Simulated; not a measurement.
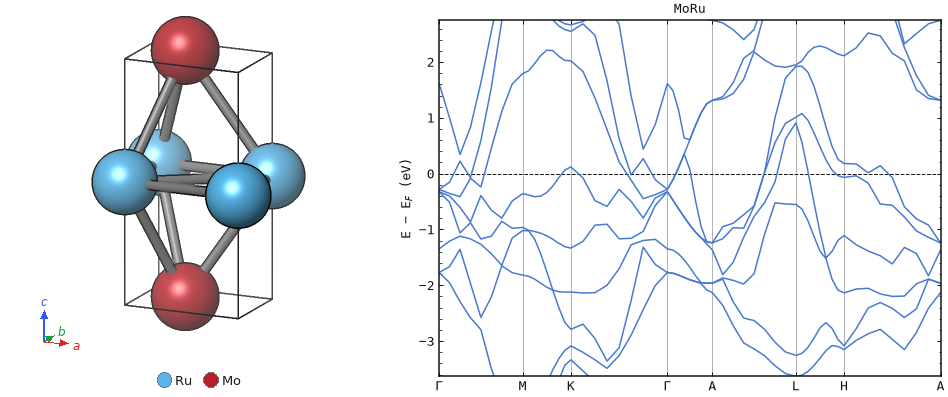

Band structure, beside the structure. Energies are counted from the Fermi level. The path runs straight from each named point to the next.

System: MoRu, space group P-6m2 (No. 187), 2 atoms in the cell.

```
Ru Mo
1.0
     2.77741    0.00000    0.00000
    -1.38871    2.40531    0.00000
     0.00000    0.00000    4.46371
Ru Mo
1 1
Cartesian
  0.0000 1.6035 2.2319
  1.3887 0.8018 0.0000
```

PBEsol, all-electron LAPW, no spin polarisation, no spin-orbit coupling, 11×11×6 k mesh, Fermi-Dirac smearing of 0.05 eV.

> Is there a gap at the Fermi level?

A metal: bands cross the Fermi level along this path.

> Which levels at M lie nearest to the Fermi level?

At M the nearest levels lie 0.36 eV below and 1.79 eV above the Fermi level.

The cell is at −11 GPa in this functional. The cell comes from a database of computed structures, and whether it is the stable form of this composition wasn't checked. Bands are joined in order of energy, so crossings between the computed points show as kinks or gaps.

Cost: the PBEsol band structure behind this (2 atoms in its input) took 37 s of wall time on one thread of Arm Neoverse V2, with a peak memory of 0.37 GiB. The host was shared with other jobs. The program was a development build.
